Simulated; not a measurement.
# ScAl₃: Eliashberg function

ScAl₃, cubic, space group Pm3̄m (No. 221); a = 4.106 Å. Computed with PBE: phonons by linear response on 3 × 3 × 3 wavevectors and couplings interpolated to a 20 × 20 × 20 mesh, at the computed lattice constants.

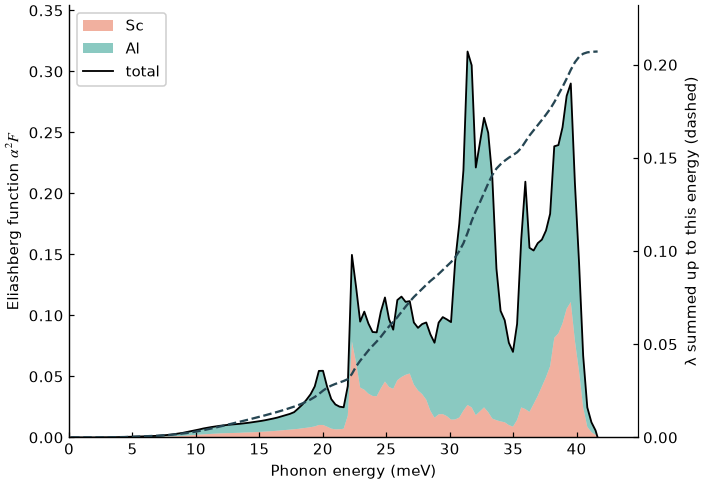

α²F counts the phonons at each energy, weighted by how strongly they scatter electrons at the Fermi level; λ is twice the integral of α²F(ω)/ω. The dashed line ends at λ = 0.21. Phonons under 31.0 meV supply half of it. Al accounts for 73 % of λ. The logarithmic mean of the phonon energies, weighted by the coupling, is 28.1 meV. Halving the mesh of the coupling within this run changes λ by 6 %, so it is settled no better than that.

Cost of the run (DFPT phonons and electron-phonon coupling, PBE, ScAl3, 4 atoms, k-mesh 12×12×12, cutoff 420 eV, q-mesh 3×3×3, dense mesh 20×20×20): 34 s of wall time on 1 × NVIDIA GB200 (shared by up to 2 runs) with 16 threads of Arm Neoverse V2, shared host.
